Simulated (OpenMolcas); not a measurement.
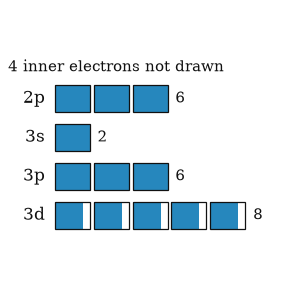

*The outer shells of the leading configuration of the lowest level: a box for each of the 2l + 1 orbitals, shaded by the share of the shell that is filled, with the electron count at the right.*

## Cu³⁺: multiconfigurational calculation

- system: Cu³⁺, among 6 point charges of −2 e at 2.33 Å, octahedron (Oh), whose field is part of the energies.
- method: state-averaged CASSCF, active space 8 electrons in the shell 3d, basis ANO-RCC-VDZP, DKH2 scalar Hamiltonian, spin-orbit coupling by RASSI with atomic mean-field integrals (OpenMolcas)

### Input
```
&GATEWAY
Coord
1

Cu 0.0 0.0 0.0
Basis=ANO-RCC-VDZP
Group=XYZ
NoMove
AngMom=0.0 0.0 0.0
AMFI
XField
3 Angstrom 0
2.330000 0.000000 0.000000 -2.000000
0.000000 2.330000 0.000000 -2.000000
0.000000 0.000000 2.330000 -2.000000
&SEWARD
&RASSCF
FileOrb=start.orb
Symmetry=1
Spin=3
nActEl=8 0 0
Inactive=3 6
Ras2=5 0
CIRoot=10 10 1
SDav=10
CIMx=300
Iter=120 100
PrWF=0.3
OrbListing=Nothing
MaxOrb=0
>>> COPY $Project.JobIph JOB001
&RASSCF
FileOrb=start.orb
Symmetry=1
Spin=1
nActEl=8 0 0
Inactive=3 6
Ras2=5 0
CIRoot=15 15 1
SDav=15
CIMx=300
Iter=120 100
PrWF=0.3
OrbListing=Nothing
MaxOrb=0
>>> COPY $Project.JobIph JOB002
&RASSI
NrOfJobIphs=2 10 15
1 2 3 4 5 6 7 8 9 10
1 2 3 4 5 6 7 8 9 10 11 12 13 14 15
IphNames
JOB001
JOB002
EJob
SpinOrbit
DIPRint=1.0
SOCoupling=1000.0
Subsets=2
Property=9
'ANGMOM' 1 'ANGMOM' 2 'ANGMOM' 3 'MLTPL  1' 1 'MLTPL  1' 2 'MLTPL  1' 3
'AMFI' 1 'AMFI' 2 'AMFI' 3
SOProperty=3
'ANGMOM' 1 'ANGMOM' 2 'ANGMOM' 3
```

The file start.orb holds starting orbitals from an earlier step. A driver script formed the levels outside the program, from RASSI's spin-orbit matrix and the active-space energies, averaged over the components of each term or state.

Command:
```bash
OMP_NUM_THREADS=1 MOLCAS_MEM=1689 MOLCAS_PROJECT=a pymolcas a.inp > a.log  # once for each step of the input, in one work folder
```

### The program's output (extracts)
```
--- SEWARD ---
Basis set label: CU.ANO-RCC...5S4P2D1F.

      Electronic valence basis set:
      ------------------
      Associated Effective Charge  29.000000 au
      Associated Actual Charge     29.000000 au
      Nuclear Model: Point charge

      Shell  nPrim  nBasis  Cartesian Spherical Contaminant
         s      21       5        X
         p      15       4        X
         d      10       2                 X
         f       6       1                 X
                  Relativistic Douglas-Kroll-Hess integrals:
                    - DKH order of Hamiltonian: 2
                    - DKH order of Properties : 0
                  Atomic mean-field integrals
--- RASSCF ---
Wave function specifications:
      -----------------------------

      Number of closed shell electrons          18
      Number of electrons in active shells       8
      Max number of holes in RAS1 space          0
      Max nr of electrons in RAS3 space          0
      Number of inactive orbitals                9
      Number of active orbitals                  5
      Number of secondary orbitals              20
      Spin quantum number                      1.0
      State symmetry                             1
Orbital specifications:
      -----------------------

      Symmetry species                           1   2
                                                ag  au
      Frozen orbitals                            0   0
      Inactive orbitals                          3   6
      Active orbitals                            5   0
      RAS1 orbitals                              0   0
      RAS2 orbitals                              5   0
      RAS3 orbitals                              0   0
      Secondary orbitals                         7  13
      Deleted orbitals                           0   0
      Number of basis functions                 15  19
      Number of CSFs                            10
      Number of root(s) required                10
      Iter CI   SX   CI       RASSCF       Energy    max ROT     max BLB   max BLB  Level Ln srch  Step   QN
          iter iter root      energy       change     param      element    value   shift minimum  type update
 Nr of preliminary CI iterations:   1
      Total energies have been shifted. Add                -1000.00 au
        1   1    5    0  -658.64197478    0.00E+00  -1.48E-01*   6  13 1  7.62E-01*  0.00   0.00    SX    NO
        2   1    5    0  -658.94940131   -3.07E-01*  8.01E-02    6  12 2  4.85E-01*  0.00   0.00    SX    NO
        3   1    5    0  -658.99523380   -4.58E-02* -6.51E-02    6  12 2 -2.85E-01*  0.00   0.00    SX    NO
        4   1    5    0  -659.02212741   -2.69E-02*  5.09E-02    6  12 2  2.31E-01*  0.00   0.00    SX    NO
        5   1    5    0  -659.03341142   -1.13E-02* -2.07E-02    6  12 2 -1.83E-01*  0.00   0.55    LS   YES
        6   1    4    0  -659.05729663   -2.39E-02* -2.56E-03    8  15 1  1.69E-02*  0.00   1.11    QN   YES
        7   1    4    0  -659.05752329   -2.27E-04*  6.38E-05    6  12 2  1.12E-03*  0.00   0.97    QN   YES
        8   1    3    0  -659.05752371   -4.27E-07* -8.22E-06    5  11 2  9.18E-05   0.00   1.05    QN   YES
        9   1    3    0  -659.05752372   -3.69E-09  -1.48E-06    6  13 1  6.38E-06   0.00   1.08    QN   YES
      Convergence after  9 iterations
       10   1    3    0  -659.05752372   -3.14E-11  -1.48E-06    6  13 1  4.38E-07   0.00   1.08    QN   YES
      Natural orbitals and occupation numbers for root  1
      sym 1:   2.000000   2.000000   1.000000   2.000000   1.000000
      Natural orbitals and occupation numbers for root  2
      sym 1:   1.794602   1.205398   1.794602   2.000000   1.205398
      Natural orbitals and occupation numbers for root  3
      sym 1:   1.323980   2.000000   1.323980   1.676020   1.676020
::    RASSCF root number  1 Total energy:  -1659.09518931
::    RASSCF root number  2 Total energy:  -1659.08889191
::    RASSCF root number  3 Total energy:  -1659.08889191
::    RASSCF root number  4 Total energy:  -1659.08889191
::    RASSCF root number  5 Total energy:  -1659.08388413
::    RASSCF root number  6 Total energy:  -1659.08388413
::    RASSCF root number  7 Total energy:  -1659.08388413
::    RASSCF root number  8 Total energy:  -1658.98723990
::    RASSCF root number  9 Total energy:  -1658.98723990
::    RASSCF root number 10 Total energy:  -1658.98723990
--- RASSCF ---
Wave function specifications:
      -----------------------------

      Number of closed shell electrons          18
      Number of electrons in active shells       8
      Max number of holes in RAS1 space          0
      Max nr of electrons in RAS3 space          0
      Number of inactive orbitals                9
      Number of active orbitals                  5
      Number of secondary orbitals              20
      Spin quantum number                      0.0
      State symmetry                             1
Orbital specifications:
      -----------------------

      Symmetry species                           1   2
                                                ag  au
      Frozen orbitals                            0   0
      Inactive orbitals                          3   6
      Active orbitals                            5   0
      RAS1 orbitals                              0   0
      RAS2 orbitals                              5   0
      RAS3 orbitals                              0   0
      Secondary orbitals                         7  13
      Deleted orbitals                           0   0
      Number of basis functions                 15  19
      Number of CSFs                            15
      Number of root(s) required                15
      Iter CI   SX   CI       RASSCF       Energy    max ROT     max BLB   max BLB  Level Ln srch  Step   QN
          iter iter root      energy       change     param      element    value   shift minimum  type update
 Nr of preliminary CI iterations:   1
      Total energies have been shifted. Add                -1000.00 au
        1   1    3    0  -658.96076926    0.00E+00   3.27E-03    7  14 1 -1.25E-02*  0.00   0.00    SX    NO
        2   1    4    0  -658.96084742   -7.82E-05* -2.07E-03    6  10 2 -1.10E-02*  0.00   0.00    SX    NO
        3   1    4    0  -658.96086688   -1.95E-05*  1.85E-03    6  10 2  7.70E-03*  0.00   0.00    SX    NO
        4   1    4    0  -658.96087977   -1.29E-05*  1.54E-03    6  10 2 -6.72E-03*  0.00   0.00    SX    NO
        5   1    4    0  -658.96088902   -9.25E-06* -7.03E-04    6  10 2  5.63E-03*  0.00   0.54    LS   YES
        6   1    3    0  -658.96091174   -2.27E-05* -3.38E-06    7  14 1 -2.05E-05   0.00   1.00    QN   YES
        7   1    2    0  -658.96091174   -3.86E-10  -1.91E-07    6  10 2 -2.38E-06   0.00   1.05    QN   YES
      Convergence after  7 iterations
        8   1    2    0  -658.96091174   -1.36E-12  -1.91E-07    6  10 2 -2.49E-07   0.00   1.05    QN   YES
      Natural orbitals and occupation numbers for root  1
      sym 1:   1.994497   1.724987   1.319420   1.641677   1.319420
      Natural orbitals and occupation numbers for root  2
      sym 1:   1.849120   1.579611   1.319420   1.932430   1.319420
      Natural orbitals and occupation numbers for root  3
      sym 1:   1.397768   1.468134   1.707636   1.488770   1.937691
::    RASSCF root number  1 Total energy:  -1659.00729980
::    RASSCF root number  2 Total energy:  -1659.00729980
::    RASSCF root number  3 Total energy:  -1659.00356092
::    RASSCF root number  4 Total energy:  -1659.00356092
::    RASSCF root number  5 Total energy:  -1659.00356092
::    RASSCF root number  6 Total energy:  -1658.96031753
::    RASSCF root number  7 Total energy:  -1658.95913111
::    RASSCF root number  8 Total energy:  -1658.95913111
::    RASSCF root number  9 Total energy:  -1658.95913111
::    RASSCF root number 10 Total energy:  -1658.95769074
::    RASSCF root number 11 Total energy:  -1658.95769074
::    RASSCF root number 12 Total energy:  -1658.95581665
::    RASSCF root number 13 Total energy:  -1658.95581665
::    RASSCF root number 14 Total energy:  -1658.95581665
::    RASSCF root number 15 Total energy:  -1658.76785150
--- RASSI ---
SPIN-FREE ENERGIES:
  (Shifted by EMIN (a.u.) =      -1659.0951893144)

 SF State       Relative EMIN(au)   Rel lowest level(eV)    D:o, cm**(-1)      L_eff

     1             0.0000000000        0.0000000000              0.0000         3.0
     2             0.0062974021        0.1713610398           1382.1200         3.0
     3             0.0062974021        0.1713610398           1382.1200         3.0
     4             0.0062974021        0.1713610398           1382.1200         3.0
     5             0.0113051812        0.3076296512           2481.2005         3.0
     6             0.0113051812        0.3076296512           2481.2005         3.0
     7             0.0113051812        0.3076296512           2481.2005         3.0
    11             0.0878895161        2.3915955696          19289.5191         2.0
    12             0.0878895161        2.3915955696          19289.5191         2.0
    13             0.0916283942        2.4933356260          20110.1080         2.0
    14             0.0916283942        2.4933356260          20110.1080         2.0
    15             0.0916283942        2.4933356260          20110.1080         2.0
    10             0.1079494115        2.9374531303          23692.1573         1.0
     8             0.1079494115        2.9374531303          23692.1573         1.0
     9             0.1079494115        2.9374531303          23692.1573         1.0
    16             0.1348717867        3.6700482809          29600.9357         4.0
    17             0.1360582048        3.7023323624          29861.3243         4.0
    18             0.1360582048        3.7023323624          29861.3243         4.0
    19             0.1360582048        3.7023323624          29861.3243         4.0
    20             0.1374985774        3.7415268990          30177.4496         4.0
    21             0.1374985774        3.7415268990          30177.4496         4.0
    22             0.1393726681        3.7925235043          30588.7650         4.0
    23             0.1393726681        3.7925235043          30588.7650         4.0
    24             0.1393726681        3.7925235043          30588.7650         4.0
    25             0.3273378164        8.9073157559          71842.3466         0.0
     Dipole printing threshold changed to   1.00000000E+00
Eigenvalues of complex Hamiltonian:
   -----------------------------------
  (Shifted by EMIN (a.u.) =      -1659.0951893144)

 SO State       Relative EMIN(au)   Rel lowest level(eV)    D:o, cm**(-1)     J-value

     1            -0.0038315894        0.0000000000              0.0000         3.2
     2            -0.0038315894        0.0000000000              0.0000         3.1
     3            -0.0038315894        0.0000000000              0.0000         3.0
     4             0.0011192317        0.1347187049           1086.5796         2.8
     5             0.0011192317        0.1347187049           1086.5796         3.5
     6             0.0021014807        0.1614470632           1302.1584         2.1
     7             0.0021014807        0.1614470632           1302.1584         3.6
     8             0.0021014807        0.1614470632           1302.1584         3.5
     9             0.0046979710        0.2321011633           1872.0221         3.2
    10             0.0084451660        0.3340675335           2694.4364         2.4
    11             0.0085527343        0.3369946160           2718.0449         2.3
    12             0.0085527343        0.3369946160           2718.0449         2.3
    13             0.0085527343        0.3369946160           2718.0449         2.3
    14             0.0110556152        0.4051014761           3267.3638         2.7
    15             0.0110556152        0.4051014761           3267.3638         2.4
    16             0.0110556152        0.4051014761           3267.3638         2.2
    17             0.0164903372        0.5529877953           4460.1474         1.8
    18             0.0164903372        0.5529877953           4460.1474         1.6
    19             0.0164903372        0.5529877953           4460.1474         1.9
    20             0.0178424771        0.5897813963           4756.9078         1.2
    21             0.0178424771        0.5897813963           4756.9078         2.0
    22             0.0866303053        2.4615935589          19854.0910         2.0
    23             0.0866303053        2.4615935589          19854.0910         1.1
    24             0.0897148469        2.5455282100          20531.0696         1.7
    25             0.0897148469        2.5455282100          20531.0696         1.6
    26             0.0897148469        2.5455282100          20531.0696         1.4
    27             0.1076950075        3.0347933051          24477.2587         1.0
    28             0.1076950075        3.0347933051          24477.2587         2.0
    29             0.1082647156        3.0502958526          24602.2952         1.6
    30             0.1082647156        3.0502958526          24602.2952         1.8
    31             0.1082647156        3.0502958526          24602.2952         1.3
    32             0.1101077994        3.1004487168          25006.8054         0.7
    33             0.1101077994        3.1004487168          25006.8054         0.7
    34             0.1101077994        3.1004487168          25006.8054         1.0
    35             0.1117479228        3.1450787484          25366.7708         0.0
    36             0.1350151168        3.7782113512          30473.3297         3.2
    37             0.1361975402        3.8103867327          30732.8416         2.0
    38             0.1361975402        3.8103867327          30732.8416         3.7
    39             0.1361975402        3.8103867327          30732.8416         3.6
    40             0.1376530666        3.8499936234          31052.2927         3.3
    41             0.1376530666        3.8499936234          31052.2927         3.0
Weights of the five most important spin-orbit-free states for each spin-orbit state.

 SO State  Total energy (au)           Spin-free states, spin, and weights
 -------------------------------------------------------------------------------------------------------
    1        -0.003832       1 1.0  0.7213    4 1.0  0.1284    2 1.0  0.0756    3 1.0  0.0593    6 1.0  0.0060
    2        -0.003832       1 1.0  0.7213    2 1.0  0.1235    3 1.0  0.1150    4 1.0  0.0248    7 1.0  0.0078
    3        -0.003832       1 1.0  0.7213    4 1.0  0.1101    3 1.0  0.0889    2 1.0  0.0642    6 1.0  0.0057
    4         0.001119       4 1.0  0.3702    2 1.0  0.2044    3 1.0  0.1979    5 1.0  0.1094    7 1.0  0.1003
    5         0.001119       3 1.0  0.3171    2 1.0  0.3106    4 1.0  0.1448    6 1.0  0.1343    7 1.0  0.0505
    6         0.002101       4 1.0  0.3243    2 1.0  0.2371    6 1.0  0.1638    5 1.0  0.0999    3 1.0  0.0951
    7         0.002101       4 1.0  0.2933    3 1.0  0.1993    2 1.0  0.1639    6 1.0  0.1567    7 1.0  0.1071
    8         0.002101       3 1.0  0.3622    2 1.0  0.2554    5 1.0  0.1638    7 1.0  0.1566    4 1.0  0.0389
    9         0.004698       6 1.0  0.3330    5 1.0  0.3330    7 1.0  0.3330   16 0.0  0.0011    9 1.0  0.0000
   10         0.008445       4 1.0  0.3333    3 1.0  0.3333    2 1.0  0.3333    1 1.0  0.0000    6 1.0  0.0000
   11         0.008553       1 1.0  0.2518    4 1.0  0.2472    3 1.0  0.1900    6 1.0  0.1037    5 1.0  0.0869
   12         0.008553       1 1.0  0.2518    2 1.0  0.2048    3 1.0  0.1803    4 1.0  0.1299    7 1.0  0.0931
```

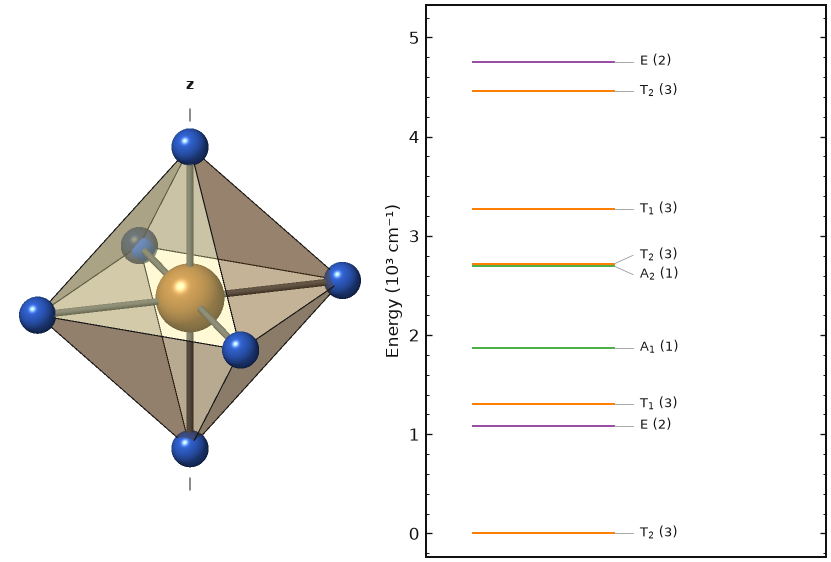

*Cu³⁺ (3d⁸) among 6 point charges of −2 e at 2.33 Å, arranged as: octahedron (Oh), with its levels. Labels give the representation in O, Td, D4 or D3 as the site allows (double group for half-integer spin) where it could be assigned and, in brackets, the degeneracy; spin-free states, where drawn, share the zero of the spin-orbit levels.*

The ground level is T₂, 3-fold degenerate, 100 % from states of spin multiplicity 3. The next level lies at 1,090 cm⁻¹ (E).

### Summary

| quantity | value |
| --- | --- |
| outcome | converged |
| energy of the lowest spin-free term | −1659.09519 hartree |
| energy of the lowest spin-orbit level | −1659.09902 hartree |
| largest spread among components of a term | 0.0 cm⁻¹ |
| hardware | 1 CPU thread, shared host |
| wall time | 3.1 s |

### Notes

Without dynamic correlation the splittings between terms come out too large, often by 20 to 50 %. Caveats: point charges lack covalency, field too small at true ligand charges.
